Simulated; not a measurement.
# Tuning the hybrid under G0W0: LiTaO3 (R3c), part 2 of 2

How do the start's gap and the G0W0 gap of LiTaO3 (R3c) follow the exact-exchange fraction?

G0W0 on a series of starts, plane waves, PAW. Known limits of the many-body steps: not at the basis limit; no spin-orbit coupling.

So far. Step 5 (Start PBE with 30 % screened exact exchange): Against the run with 4×4×4 mesh, 440 empty bands, screening to 150 eV, PAW set soft_1 files on PBE with 20 % screened exact exchange, the gap moves by +0.23 eV, while the start moved by +0.64 eV.

## 6. Start PBE with 35 % screened exact exchange

This step: G0W0 on PBE, screened, (fraction 0.35, omega 0.2078 1/A), plane waves, PAW; PAW set soft_1.

File input.yaml:

```yaml
crystal:
  lattice:
    - [2.577, 1.4878316437, 4.5943333333]
    - [-2.577, 1.4878316437, 4.5943333333]
    - [0.0, -2.9756632874, 4.5943333333]
  atoms:
    - { symbol: Li, position: [0.2808, 0.2808, 0.2808] }
    - { symbol: Li, position: [0.7808, 0.7808, 0.7808] }
    - { symbol: Ta, position: [0.0009, 0.0009, 0.0009] }
    - { symbol: Ta, position: [0.5009, 0.5009, 0.5009] }
    - { symbol: O, position: [0.11927, 0.3637, 0.72643] }
    - { symbol: O, position: [0.72643, 0.11927, 0.3637] }
    - { symbol: O, position: [0.3637, 0.72643, 0.11927] }
    - { symbol: O, position: [0.22643, 0.8637, 0.61927] }
    - { symbol: O, position: [0.8637, 0.61927, 0.22643] }
    - { symbol: O, position: [0.61927, 0.22643, 0.8637] }
kpoints:
  mp_grid: { grid: [4, 4, 4] }
hamiltonian:
  xc:
    exchange: pbe
    correlation: pbe
    exx: { coeff: 0.35, omega: 0.2078 }
  pseudopotentials: { kind: paw, paw: { folder: soft_1 } }
scf:
  occupations: { method: fixed }
gw:
  n_empty_bands: 440
  ecut_chi: 150.0
  qp_bands: [v3, c3]
  qp_kpoints: band_edges
  screening: { model: contour_deformation }
```

The run is started by

```console
> dft run input.yaml --threads 2 --pin off --max-ram 73728MiB --backend cuda --events-out ev --progress --plain --runs-dir out --devices 1 --max-vram 13GiB
```

Numbers of over 12 decimals in the logs are rounded to 6 here.

The program printed:

```text
GPUs: using 1 of 1 available (devices: 1).
[...]
GPU FFT provider: cuFFT
GPU libraries: cuBLAS 13.8.2, cuFFT 12.4.0, cuSOLVER 12.3.4
Crystal: 10 atoms, lattice volume = 105.692 Å³
Basis set: ecut = 420 eV, 2079 PW (Γ)
Bands: 44, of which v1, the nominal top of the filled ones, is band 34 counted from 1 (33 counted from 0)
Symmetry: 6 space group operations
[...]
k-points: 13 of 64 (time reversal used)
[...]
1    32      5.6337   -25.9632     3.9135   -22.3198  0.7950     5.9032     5.9039  root
     1    33      5.8239   -25.7657     3.9503   -22.0974  0.7927     6.1053     6.1060  root
[...]
12    34      5.6894   -25.8229     3.9545   -22.1460  0.7928     5.9664     5.9671  root
    12    35     13.6102   -13.2556    -4.5609   -18.2974  0.8262    14.0929    14.0910  root
    12    36     13.6102   -13.2556    -4.5609   -18.2974  0.8262    14.0929    14.0910  root
    12    37     13.9340   -14.4047    -4.5858   -19.5501  0.8187    14.4964    14.4937  root
[key lines of the parts left out:]
Free energy (F): -23693.224791 eV
Fermi energy:    6.006657 eV
```

Elapsed: 94 s, on 1 × NVIDIA H100 80GB HBM3 (shared by 6 runs) with 2 threads of AMD EPYC 7R13 (Zen 3), shared host; peak memory 2.2 GiB; 1.8 min of CPU time.

Numbers from this step:

* bands summed: 474
* RPA ε∞ on this mesh (eigenvalues): 3.515, 3.515, 3.525
* plane waves in the screening matrix: 453
* G0W0 gap on the mesh: 6.283 eV
* k of the valence top: 0, 0, 0
* k of the conduction bottom: 0, 0, 0
* starting gap on the mesh: 6.098 eV
* least direct G0W0 gap on the computed points: 6.283 eV

Against the run with 4×4×4 mesh, 440 empty bands, screening to 150 eV, PAW set soft_1 files on PBE with 30 % screened exact exchange, the gap moves by +0.11 eV, while the start moved by +0.33 eV.

## 7. Start PBE with 75 % screened exact exchange

This step: G0W0 on PBE, screened, (fraction 0.75, omega 0.2078 1/A), plane waves, PAW; PAW set soft_1.

Changes to input.yaml since step 6:

```diff
@@ -22,3 +22,3 @@
     correlation: pbe
-    exx: { coeff: 0.35, omega: 0.2078 }
+    exx: { coeff: 0.75, omega: 0.2078 }
   pseudopotentials: { kind: paw, paw: { folder: soft_1 } }
```

The program printed:

```text
GPUs: using 1 of 1 available (devices: 1).
[...]
GPU FFT provider: cuFFT
GPU libraries: cuBLAS 13.8.2, cuFFT 12.4.0, cuSOLVER 12.3.4
Crystal: 10 atoms, lattice volume = 105.692 Å³
Basis set: ecut = 420 eV, 2079 PW (Γ)
Bands: 44, of which v1, the nominal top of the filled ones, is band 34 counted from 1 (33 counted from 0)
Symmetry: 6 space group operations
[...]
k-points: 13 of 64 (time reversal used)
[...]
1    32      3.6159   -26.1048     3.3255   -24.4993  0.8379     5.3214     5.3359  root
     1    33      3.8205   -25.8597     3.3661   -24.2212  0.8360     5.5332     5.5480  root
[...]
12    34      3.6626   -25.9242     3.3659   -24.2926  0.8361     5.3819     5.3969  root
    12    35     14.5720   -12.5665    -4.1477   -16.5544  0.8646    14.4124    14.4122  root
    12    36     14.5720   -12.5665    -4.1477   -16.5544  0.8646    14.4124    14.4122  root
    12    37     14.9313   -13.7357    -4.1704   -17.7877  0.8589    14.8129    14.8129  root
[key lines of the parts left out:]
Free energy (F): -23695.300352 eV
Fermi energy:    4.018077 eV
```

Run time: 1.9 min. Hardware: 1 × NVIDIA H100 80GB HBM3 (shared by 6 runs) with 2 threads; peak memory 2.1 GiB; 2.3 min of CPU time.

This step gave:

| Item | Value |
| --- | --- |
| bands summed | 474 |
| RPA ε∞ on this mesh (eigenvalues) | 2.754, 2.763, 2.763 |
| plane waves in the screening matrix | 453 |
| G0W0 gap on the mesh | 7.108 eV |
| k of the valence top | 0, 0, 0 |
| k of the conduction bottom | 0, 0, 0 |
| starting gap on the mesh | 8.935 eV |
| least direct G0W0 gap on the computed points | 7.108 eV |

Against the run with 4×4×4 mesh, 440 empty bands, screening to 150 eV, PAW set soft_1 files on PBE with 35 % screened exact exchange, the gap moves by +0.82 eV, while the start moved by +2.84 eV.

## 8. The series

All with 4×4×4 mesh, 440 empty bands, screening to 150 eV, PAW set soft_1 files. The hybrids mix exact exchange into PBE, at short range alone; the row at zero is PBE. Times are wall times on 1 × NVIDIA H100 80GB HBM3 (shared by 6 runs) with 2 threads of AMD EPYC 7R13 (Zen 3), shared host, good to a factor of about two.

```tsv
exact-exchange fraction	starting gap (eV)	G0W0 gap (eV)	shift (eV)	mean RPA ε∞	time
0	3.94	5.44	+1.50	4.76	43 s
0.1	4.52	5.70	+1.17	4.32	1.7 min
0.2	5.13	5.94	+0.81	3.95	94 s
0.3	5.77	6.17	+0.40	3.65	2 min
0.35	6.10	6.28	+0.19	3.52	94 s
0.75	8.93	7.11	−1.83	2.76	1.9 min
```

How the two edges are built up, in eV (the quasiparticle level is the starting level plus Σx plus Σc less Vxc):

```tsv
run	edge	start	Σx	Σc	Vxc	Z	QP
PBE	valence top	7.60	-26.04	4.53	-20.84	0.74	6.93
PBE	conduction bottom	11.54	-13.63	-4.66	-19.13	0.80	12.37
PBE with 75 % screened exact exchange	valence top	4.02	-26.18	3.34	-24.56	0.84	5.75
PBE with 75 % screened exact exchange	conduction bottom	12.95	-12.32	-4.06	-16.28	0.87	12.85
```

For a hybrid start, Vxc holds its share of exact exchange.

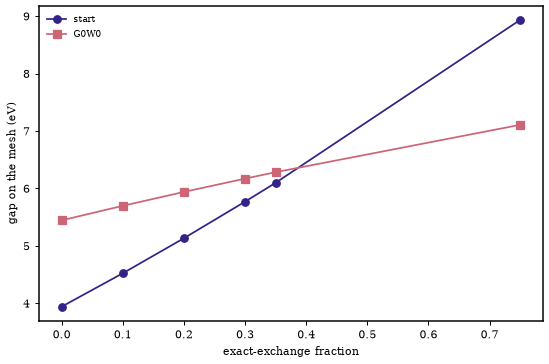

Starting and G0W0 gaps against the exact-exchange fraction.

## 9. What came out

* PBE: start 3.94 eV, G0W0 5.44 eV
* PBE with 10 % screened exact exchange: start 4.52 eV, G0W0 5.70 eV
* PBE with 20 % screened exact exchange: start 5.13 eV, G0W0 5.94 eV
* PBE with 30 % screened exact exchange: start 5.77 eV, G0W0 6.17 eV
* PBE with 35 % screened exact exchange: start 6.10 eV, G0W0 6.28 eV
* PBE with 75 % screened exact exchange: start 8.93 eV, G0W0 7.11 eV
* known limits: not at the basis limit; no spin-orbit coupling

From 0 to 0.75 the starting gap changes by +4.99 eV and the G0W0 gap by +1.66 eV, while the mean ε∞ goes from 4.76 to 2.76. The correction changes sign near 0.39, where start and G0W0 agree at about 6.36 eV. Bands and cutoff are finite, so the gap is not at the basis limit. The miss can reach some tenths of an eV and take either sign; the mesh is an error of its own. The many-body steps are scalar-relativistic: spin-orbit coupling is not in them.

[Paths, hosts, dates, memory and timing lines, banners, echoed tables and standing remarks are left out of the program output.]

[Logs are printed without paths, hosts, clocks, repeated set-up lines and the standing remarks that a program may print on its own settings, such as how far it seeks lower states.]

[Runs of the session that timed out or met a known fault of the program may be left out.]

[Cells called generated may have been cut or substituted from an entry of the Crystallography Open Database or the Materials Project.]

[Hosts, paths, dates, database ids (printed as entryN), source tags and the programs' standing remarks are cut or masked in the printed files.]
